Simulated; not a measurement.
## WSe2: single-point calculation

WSe2 (slab, 6 atoms in the cell), computed with DFT, RPBE, dispersion d3bj, plane waves, PAW, PAW set soft_1, no spin polarisation.

The structure derives from an entry of the Crystallography Open Database. Figures and captions count atoms from 1; the log counts them from 0 in places.

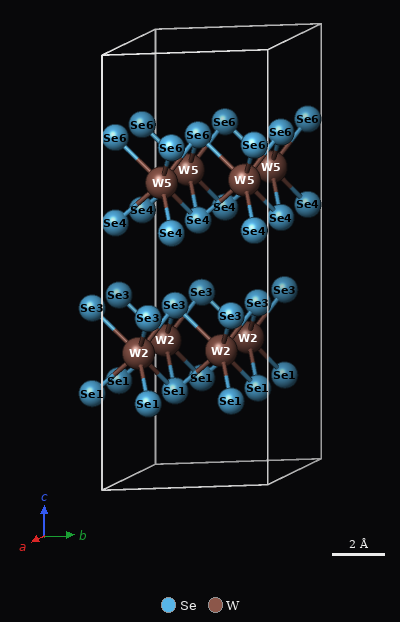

Fig. 1: The structure as given in the input (ball-and-stick view of the 2 × 2 repeat of the cell, with the vacuum cut short, seen slightly off an axis; bonded neighbours outside the cell are drawn too; atoms are numbered from 1 in the order of the input). Near neighbours in the crystal (not all of them lie inside the picture): Se has 3 W at 2.54 Å; W has 6 Se at 2.54 Å.

## The input
```yaml
crystal:
  lattice:
    - [3.2854807123, 0.0, 0.0]
    - [-1.6427403561, 2.8453097605, 0.0]
    - [0.0, 0.0, 24.2386612352]
  atoms:
    - { symbol: Se, position: [0.3333333333, 0.6666666667, 0.1856538179] }
    - { symbol: W, position: [0.6666666666, 0.3333333333, 0.2551307883] }
    - { symbol: Se, position: [0.3333333333, 0.6666666667, 0.3245585749] }
    - { symbol: Se, position: [0.5, 1.0, 0.4650121283] }
    - { symbol: W, position: [0.8333333333, 0.6666666667, 0.5344322676] }
    - { symbol: Se, position: [0.5, 1.0, 0.6039211258] }
basis:
  ecutwfc: 420
kpoints:
  mp_grid: { grid: [6, 6, 1] }
hamiltonian:
  xc: rpbe
  pseudopotentials: { kind: paw, paw: { folder: soft_1 } }
  dispersion: d3bj
scf:
  occupations: { method: gaussian, width: 0.05 }
output:
  forces: true
  eigenvalues: true
efield:
  axis: 3
  dipole_correction: true
  ramp_width: 0.04
```

Launched with:
```bash
dft run input.yaml --threads 1 --pin off --max-ram 3072MiB --backend cpu --events-out ev --progress --plain --runs-dir out
```

## Output
```
Engine: dft, x86_64-unknown-linux-gnu
Pseudopotentials: kind: paw
Pseudopotential: Se, paw, valence charge 16, recommended cutoff 420 eV (normal), [file]
Pseudopotential: W, paw, valence charge 14, recommended cutoff 420 eV (normal), [file]
Functional definition: RPBE
  parameter kappa = 0.804
  parameter beta = 0.06672455060314922
  exchange = rpbe_x(kappa = kappa, mu = beta*pi^2/3)
  correlation = pbe_c(beta = beta)
Crystal: 6 atoms, lattice volume = 226.588 Å³
Basis set: ecut = 420 eV, 4497 PW (Γ), exchange–correlation on 48×48×360 points (8 copies of the dense FFT grid, shifted against one another)
Bands: 56, of which v1, the nominal top of the filled ones, is band 46 counted from 1 (45 counted from 0)
Symmetry: 2 space group operations
Space group: Cm (ITA 8), of the structure as read, at distance tolerance 6.1e-5 Å
k-points: 13 of 36 (time reversal used)
Non-local potential: Se, projectors of the file, l = 0: 2, l = 1: 2, l = 2: 3, l = 3: 1
Non-local potential: W, projectors of the file, l = 0: 3, l = 1: 2, l = 2: 2, l = 3: 1
PAW form: soft (Blöchl's): semilocal exchange-correlation on the pseudo side does not see the compensation charge
PAW frozen core: Se, regenerated for the run's functional, and the local potential with it (the file was generated under x = pbe(κ = 0.804, μ = 0.2195149727645171), c = pbe(β = 0.06672455060314922))
PAW frozen core: W, regenerated for the run's functional, and the local potential with it (the file was generated under x = pbe(κ = 0.804, μ = 0.2195149727645171), c = pbe(β = 0.06672455060314922))
PAW one-centre angular grid: Se, 590 points (default); XC on 64 Gauss nodes
PAW one-centre angular grid: W, 590 points (default); XC on 64 Gauss nodes
Initial density: superposition of atomic densities (neutral atoms: chi_scale 0, normalization atom)
Initial wavefunctions: pseudopotential atomic-orbital guess
Functional: x = rpbe, c = pbe(β = 0.06672455060314922)
iter 1 solved again at ethr=2.28e-3 eV; its pass at ethr=3.10e-3 eV (dr2=2.10e0 eV) is discarded
SCF iter   1: F=—  HF=-42715.265452 eV  |F-HF|=—  |Δ(HF+E_count)|=         —  Δρ=2.50e-2  dr2=2.14e0  ethr=2.28e-3  p=-0.000 e·Å  D=-4.45e-7 V/Å  ΔV_dip=0.00 eV  dr2_dipole=6.99e-7  V_vac-E_F(+/−)=5.49/5.49 eV  ⟨swp⟩=1.0  Hψ=3939  notcnv=0
efield: sawtooth ramp at fractional position 0.8748 (placed from the atoms, in the widest stretch of the axis that holds none; the zero of the levels goes with the place), width 0.0400; the density the first Hamiltonian is built on has a dipole p = -0.000 e·Å; the dipole correction subtracts the counter field D = -4.45e-7 V/Å, which shifts the + side's vacuum level by +0.00 eV against the − side's; the planar-averaged density in the ramp window peaks in size at 1.4e-5 e/Å³
preconditioner: auto → Resta (q_TF=auto, 2.348 Å⁻¹)  ε∞=3.7  [insulator: Δε(μ)=1.518 eV  Ē_g=9.054 eV  σ=0.050 eV  W_gap=1.00  n_scr=60 (ndim 8)  ℏωp=14.8 eV  f_vac=0.450  D(μ)=0.00/eV (n_scr^D=0)  ε∞_Penn≈3.7  vacuum switching on, ρ_ref=5.9e-3 e/Å³]
SCF iter   2: F=—  HF=-42714.853192 eV  |F-HF|=—  |Δ(HF+E_count)|=   4.12e-1  Δρ=1.39e-2  dr2=5.05e-1  ethr=2.28e-3  p=-0.000 e·Å  D=-1.77e-4 V/Å  ΔV_dip=0.00 eV  dr2_dipole=5.29e-8  V_vac-E_F(+/−)=4.92/4.92 eV  ⟨swp⟩=2.9  Hψ=1095  notcnv=0  defer=2
SCF iter   3: F=—  HF=-42714.752838 eV  |F-HF|=—  |Δ(HF+E_count)|=   1.00e-1  Δρ=2.66e-3  dr2=4.69e-2  ethr=5.49e-4  p=-0.000 e·Å  D=-2.52e-4 V/Å  ΔV_dip=0.01 eV  dr2_dipole=1.28e-6  V_vac-E_F(+/−)=4.45/4.44 eV  ⟨swp⟩=3.4  Hψ=1196  notcnv=0  defer=6
SCF iter   4: F=—  HF=-42714.751422 eV  |F-HF|=—  |Δ(HF+E_count)|=   1.42e-3  Δρ=1.82e-3  dr2=1.71e-2  ethr=5.09e-5  p=-0.001 e·Å  D=-5.05e-4 V/Å  ΔV_dip=0.01 eV  dr2_dipole=1.06e-6  V_vac-E_F(+/−)=4.25/4.24 eV  ⟨swp⟩=2.4  Hψ=1118  notcnv=0  defer=24
SCF iter   5: F=—  HF=-42714.750966 eV  |F-HF|=—  |Δ(HF+E_count)|=   4.56e-4  Δρ=4.86e-4  dr2=7.96e-4  ethr=1.86e-5  p=-0.000 e·Å  D=-3.73e-4 V/Å  ΔV_dip=0.01 eV  dr2_dipole=2.81e-7  V_vac-E_F(+/−)=4.24/4.23 eV  ⟨swp⟩=2.0  Hψ=964  notcnv=0  defer=41
SCF iter   6: F=—  HF=-42714.751451 eV  |F-HF|=—  |Δ(HF+E_count)|=   4.85e-4  Δρ=2.29e-4  dr2=1.72e-4  ethr=8.65e-7  p=-0.001 e·Å  D=-4.99e-4 V/Å  ΔV_dip=0.01 eV  dr2_dipole=5.73e-7  V_vac-E_F(+/−)=4.22/4.20 eV  ⟨swp⟩=2.2  Hψ=1272  notcnv=0  defer=41
SCF iter   7: F=—  HF=-42714.751683 eV  |F-HF|=—  |Δ(HF+E_count)|=   2.32e-4  Δρ=6.36e-5  dr2=2.35e-5  ethr=1.87e-7  p=-0.000 e·Å  D=-2.69e-4 V/Å  ΔV_dip=0.01 eV  dr2_dipole=2.63e-6  V_vac-E_F(+/−)=4.20/4.19 eV  ⟨swp⟩=2.4  Hψ=930  notcnv=0  defer=41
SCF iter   8: F=—  HF=-42714.751615 eV  |F-HF|=—  |Δ(HF+E_count)|=   6.77e-5  Δρ=4.09e-5  dr2=3.18e-5  ethr=2.56e-8  p=-0.001 e·Å  D=-6.48e-4 V/Å  ΔV_dip=0.02 eV  dr2_dipole=5.50e-6  V_vac-E_F(+/−)=4.20/4.18 eV  ⟨swp⟩=2.8  Hψ=954  notcnv=0  defer=41
SCF iter   9: F=—  HF=-42714.751618 eV  |F-HF|=—  |Δ(HF+E_count)|=   3.07e-6  Δρ=8.01e-6  dr2=4.57e-7  ethr=2.56e-8  p=-0.001 e·Å  D=-4.14e-4 V/Å  ΔV_dip=0.01 eV  dr2_dipole=1.85e-9  V_vac-E_F(+/−)=4.20/4.19 eV  ⟨swp⟩=2.0  Hψ=873  notcnv=0  defer=41
SCF iter  10: F=—  HF=-42714.751619 eV  |F-HF|=—  |Δ(HF+E_count)|=   7.08e-7  Δρ=4.80e-6  dr2=2.69e-7  ethr=1.09e-10  p=-0.001 e·Å  D=-4.47e-4 V/Å  ΔV_dip=0.01 eV  dr2_dipole=9.24e-8  V_vac-E_F(+/−)=4.20/4.19 eV  ⟨swp⟩=12.6  Hψ=3536  notcnv=0
SCF iter  11: F=—  HF=-42714.751619 eV  |F-HF|=—  |Δ(HF+E_count)|=   3.36e-8  Δρ=3.48e-6  dr2=2.58e-7  ethr=2.93e-10  p=-0.000 e·Å  D=-3.93e-4 V/Å  ΔV_dip=0.01 eV  dr2_dipole=5.79e-8  V_vac-E_F(+/−)=4.20/4.19 eV  ⟨swp⟩=2.0  Hψ=856  notcnv=0
SCF iter  12: F=-42714.751619 eV  HF=-42714.751619 eV  |F-HF|=2.87e-8  |Δ(HF+E_count)|=   1.03e-9  Δρ=1.29e-6  dr2=2.85e-8  ethr=1.09e-10  p=-0.001 e·Å  D=-4.08e-4 V/Å  ΔV_dip=0.01 eV  dr2_dipole=5.96e-9  V_vac-E_F(+/−)=4.20/4.19 eV  ⟨swp⟩=4.2  Hψ=2865  notcnv=0
SCF 1 converged in 12 iterations: F = -42714.751619 eV  dr2 = 2.85e-8
  greatest PAW one-centre occupation: 1.000 electrons in one spin orbital (limit 2), on the Se atom at site 2 (counted from 0), in its partial waves of l = 2
```

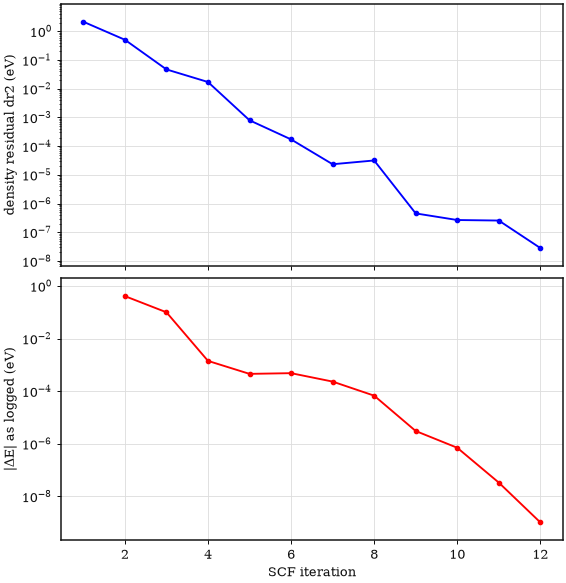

Fig. 2: Convergence of the self-consistent field: density residual dr2 and size of the energy change against the SCF iteration. The residual falls almost steadily, with no more than small rises.

```
SCF converged after 12 iterations
Free energy (F): -42714.751619 eV
Harris-Foulkes:  -42714.751619 eV  (|F-HF|=2.87e-8)
Internal energy: -42714.751619 eV  (E = F + TS)
E sigma→0 (E₀):  -42714.751619 eV
Fermi energy:    5.117468 eV
Dipole field:    D = -0.000505 V/Å  (p = -0.000633 e·Å, saw-weighted, corrected)
Work function:   Φ+ = 4.1985 eV   Φ− = 4.1863 eV
Levels:          The Fermi level and band energies are counted from a zero that moves with the ramp; work functions are not
--- Per-component energies (eV) ---
  E_band       = -2446.224083
  E_kinetic    = 1288.991188
  E_local      = -86622.159342  (includes V_loc(G=0)·N_el)
  E_nonlocal   = -1474.306043
  E_hartree    = 43125.649997
  E_xc         = -878.721371
  E_vxc        = -826.347856  (∫ρ·V_xc dr)
  E_paw        = -25720.901905  (= ΣΔE_a)
  E_vpaw       = -1063.726219  (= ΣTr[D̂ρ^β])
  E_aug_tail   = -0.001244  (compensation charges beyond the density's cutoff)
  E_efield     = 0.000000  (sawtooth field / dipole correction)
  E_vefield    = -0.000003  (∫n·V_field dr)
  E_ewald      = 27581.555206
  E_disp       = -13.724548  (pairwise vdW)
  E_core_change = -1.133557  (= ΣΔE_core)
  E_smearing   = -0.000000  (= −TS)
  E_closure    = 0.000000  (closes the sum)
  Σ components = -42714.751619   (vs F -42714.751619, Δ=0.00e0)
--- Forces (eV/Å), atoms counted from 1 ---
  atom   1  Se     0.00000000     0.00229977     0.80600547
  atom   2  W     -0.00000000    -0.01634865     0.02339095
  atom   3  Se    -0.00000000    -0.05210154    -0.60984448
  atom   4  Se     0.00000000     0.05001340     0.60964156
  atom   5  W      0.00000000     0.01558129    -0.02016296
  atom   6  Se     0.00000000     0.00055428    -0.80898480
  max |Σ_I F_I| component: 4.57e-5 eV/Å
--- Band table (eV; the first three rows and the last of 13) ---
  k-point 0: bands = ["-69.6642", "-69.6547", "-43.1891", "-43.1889", "-43.1885", "-43.1881", "-43.1796", "-43.1791", "-43.1785", "-43.1785", "-43.1589", "-43.1581", "-43.1548", "-43.1547", "-43.1491", "-43.1489", "-43.1459", "-43.1446", "-43.1444", "-43.1406", "-43.1363", "-43.1304", "-33.9218", "-33.9121", "-33.7832", "-33.7823", "-33.7737", "-33.7730", "-10.5075", "-10.4262", "-9.2859", "-9.1543", "-2.1324", "-1.7256", "1.6146", "2.0387", "2.0399", "2.0493", "2.0502", "2.5556", "3.1650", "3.1665", "3.1774", "3.1789", "3.7638", "4.3222", "7.3090", "7.3248", "7.3422", "7.3532", "7.4659", "7.4771", "7.4958", "7.5138", "8.5750", "8.7505"]
  k-point 1: bands = ["-69.6617", "-69.6522", "-43.1888", "-43.1882", "-43.1879", "-43.1874", "-43.1796", "-43.1785", "-43.1779", "-43.1773", "-43.1593", "-43.1582", "-43.1551", "-43.1549", "-43.1493", "-43.1492", "-43.1454", "-43.1451", "-43.1446", "-43.1401", "-43.1358", "-43.1299", "-33.9097", "-33.9000", "-33.8428", "-33.8325", "-33.7961", "-33.7875", "-10.1004", "-10.0193", "-9.0715", "-8.9520", "-1.6255", "-1.2181", "0.9442", "0.9689", "1.1151", "1.5817", "2.4175", "2.4354", "2.5638", "2.5840", "2.8301", "3.1706", "3.6562", "3.9305", "6.3494", "6.6268", "6.8860", "7.0069", "7.0845", "7.1053", "7.8856", "7.9542", "9.2358", "9.3984"]
  k-point 2: bands = ["-69.6565", "-69.6470", "-43.1890", "-43.1881", "-43.1856", "-43.1852", "-43.1797", "-43.1785", "-43.1756", "-43.1751", "-43.1601", "-43.1585", "-43.1560", "-43.1552", "-43.1501", "-43.1496", "-43.1460", "-43.1449", "-43.1443", "-43.1389", "-43.1347", "-43.1288", "-33.9600", "-33.9498", "-33.8853", "-33.8756", "-33.8237", "-33.8151", "-9.1180", "-9.0444", "-8.5649", "-8.4807", "-1.1907", "-1.1032", "-0.3151", "-0.0930", "-0.0410", "0.0945", "1.7016", "1.7297", "2.1119", "2.5158", "3.0524", "3.1438", "3.1534", "3.1888", "6.3406", "6.6535", "6.6804", "6.7067", "7.5028", "7.8691", "8.5124", "8.6533", "10.2184", "10.4439"]
  k-point 12: bands = ["-69.6539", "-69.6444", "-43.1885", "-43.1876", "-43.1850", "-43.1845", "-43.1786", "-43.1776", "-43.1757", "-43.1748", "-43.1600", "-43.1593", "-43.1564", "-43.1554", "-43.1506", "-43.1497", "-43.1460", "-43.1454", "-43.1438", "-43.1384", "-43.1342", "-43.1282", "-33.9875", "-33.9787", "-33.8733", "-33.8682", "-33.8640", "-33.8578", "-8.5177", "-8.4390", "-8.2550", "-8.1822", "-1.4973", "-1.4286", "-0.7200", "-0.6431", "0.0345", "0.3480", "0.9269", "1.0840", "1.5887", "1.7027", "2.1206", "2.4893", "3.7978", "3.8753", "6.4052", "6.6643", "7.1715", "7.2441", "7.4489", "7.7219", "8.6033", "8.9421", "9.7253", "10.3126"]
```

## Summary

| quantity | value |
| --- | --- |
| outcome | converged |
| electrons treated | 92 |
| free energy | −42714.7516 eV |
| Fermi energy | 5.117 eV |
| gap on the k-point mesh | 1.47 eV |
| largest force (length of the vector) | 0.809 eV/Å |
| hardware | 1 thread of Intel Xeon (Granite Rapids), 32 GiB of memory available, shared host |
| wall time | 13 s |
| peak memory | 0.53 GiB |

Settings chosen away from the usual ones: kpoints.mp_grid.grid set to [6, 6, 1] (from [9, 9, 1]); hamiltonian.xc set to rpbe (from pbe). These settings are looser than, or depart from, a standard set-up, so the numbers are not reference values for this system. Spin–orbit coupling is left out, which matters for W.
